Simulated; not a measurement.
# BH3F (doublet): trial inputs and their diagnosis at distance B1–H4 along a hydrogen transfer = 1.518 Å

2 inputs are run for BH3F (doublet) as typed; the log has to tell whether the result can be used and what must change.

Method: the settings change from run to run; program: unnamed code, Gaussian basis.

14 further runs of the same task are left out: 9 for a known fault of the program, 4 that didn't finish, 1 set aside as unsound or not needed.

## 1. What is computed

The geometry derives from fragments relaxed apart (PBE0/def2-TZVP) and kept rigid, so it is no stationary point. A hydrogen atom is moved between rigid fragments.

5 atoms, charge 0, spin multiplicity 2.

Atoms are counted from 1 here; the program's logs count them from 0.

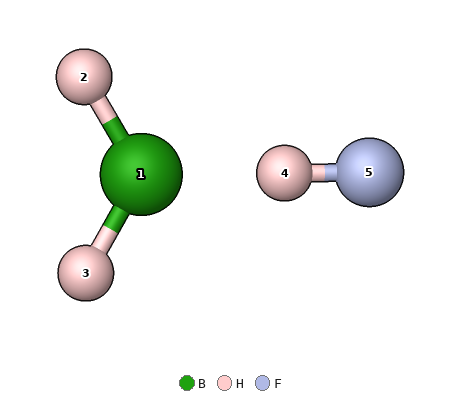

The geometry (boron green, hydrogen pink, fluorine light blue); atoms are numbered from 1 in the order of the file.

## 2. Try 1

File in.yaml:

```yaml
crystal:
  periodic: [false, false, false]
  atoms:
    - {symbol: B, position_ang: [-1.409099, 0.000000, 0.000000]}
    - {symbol: H, position_ang: [-2.005832, 1.033571, 0.000000]}
    - {symbol: H, position_ang: [-2.005832, -1.033571, 0.000000]}
    - {symbol: H, position_ang: [0.108901, 0.000000, 0.000000]}
    - {symbol: F, position_ang: [1.008901, 0.000000, 0.000000]}
basis:
  gaussian: {orbitals: cc-pVDZ}
magnetization: {spin_polarized: false, initial_magnetization: 1}
correlation: {method: sc_nevpt2, electrons: valence, active_space: {window: {electrons: 3, orbitals: 2}}}
accuracy: high
output: {forces: true}
```

Command:

```
dft run in.yaml --threads 1 --pin off --events-out ev --progress --plain --max-ram 2393MiB
```

Log:

```text
Functional definition: HF
  name "HF"
  cite "Fock, Z. Phys. 61, 126 (1930) doi:10.1007/BF01340294"
  parent pbe
  exchange = exact_x
  correlation = 0
860 factors; integrals over basis functions are off by at most 3.6e-9 eV
mean field evaluation 1: about -3419.9455 eV, gradient 2.5e1 eV
mean field evaluation 2: about -3419.9678 eV, gradient 2.5e1 eV
mean field evaluation 4: about -3421.6898 eV, gradient 2.1e0 eV
mean field evaluation 8: about -3421.7271 eV, gradient 9.1e-2 eV
mean field evaluation 16: about -3421.7272 eV, gradient 9.1e-9 eV
mean field -3421.72718682 eV, -125.7461547856 hartree, gradient 9.1e-9 eV, S^2 0.750000; 0 other end points of the search recorded, 0 dependent functions left out
reference -3421.72718682 eV, -125.7461547856 hartree; 9, 8 occupied and 34, 35 virtual orbitals, 860 factors
state -3421.72718682 eV, -125.7461547856 hartree
state -3421.72718682 eV, -125.7461547856 hartree; corrected -3429.23097790 eV, -126.0219140217 hartree
WARN: 1 active orbitals are nearly empty or full. The corrections depend on them more than the energy does, and are more stable in an active space without them
the calculation of the forces begins
Error: an active orbital is full or empty, and SC-NEVPT2 has no forces then: leave it out of the active space
```

Wall time 0.87 s (1 thread of Arm Neoverse V2, shared host).

**Diagnosis.** The run stopped with an error. It says: «an active orbital is full or empty, and SC-NEVPT2 has no forces then: leave it out of the active space». Cure: drop the forces, or choose an active space whose orbitals are all partly filled.

## 3. Try 2

File in.yaml:

```yaml
crystal:
  periodic: [false, false, false]
  atoms:
    - {symbol: B, position_ang: [-1.409099, 0.000000, 0.000000]}
    - {symbol: H, position_ang: [-2.005832, 1.033571, 0.000000]}
    - {symbol: H, position_ang: [-2.005832, -1.033571, 0.000000]}
    - {symbol: H, position_ang: [0.108901, 0.000000, 0.000000]}
    - {symbol: F, position_ang: [1.008901, 0.000000, 0.000000]}
basis:
  gaussian: {orbitals: "6-31G*"}
magnetization: {spin_polarized: false, initial_magnetization: 1}
correlation: {active_space: {ras: {orbitals: [8, 1, 27], electrons: 18, max_holes: 2, max_particles: 2}, fixed_orbitals: true}}
```

Same command.

Log:

```text
Functional definition: HF
  name "HF"
  cite "Fock, Z. Phys. 61, 126 (1930) doi:10.1007/BF01340294"
  parent pbe
  exchange = exact_x
  correlation = 0
360 factors; integrals over basis functions are off by at most 6.3e-4 eV
mean field evaluation 1: about -3419.3606 eV, gradient 2.5e1 eV
mean field evaluation 2: about -3419.3762 eV, gradient 2.5e1 eV
mean field evaluation 4: about -3421.1381 eV, gradient 2.1e0 eV
mean field evaluation 8: about -3421.1714 eV, gradient 8.3e-2 eV
mean field -3421.17144052 eV, -125.7257314857 hartree, gradient 9.4e-7 eV, S^2 0.750000; 0 other end points of the search recorded, 0 dependent functions left out
reference -3421.17144052 eV, -125.7257314857 hartree; 9, 8 occupied and 27, 28 virtual orbitals, 360 factors
Error: 18 electrons in 36 orbitals form no window around the highest filled level of the reference
```

Wall time 0.12 s (1 thread of Arm Neoverse V2, shared host).

Diagnosis: The run stopped with an error. The electron count of the restricted space is wrong. Fix: count the correlated electrons again.

## 4. How the runs ended

```csv
try,level,ended,cause,time
1,"NEVPT2(3,2)/cc-pVDZ",stopped by an error,"an active orbital is full or empty, and SC-NEVPT2 has no forces then: leave it out of the active space",0.87 s
2,CISD/6-31G*,stopped by an error,the electron count of the restricted space is wrong,0.12 s
```

2 stopped by an error.
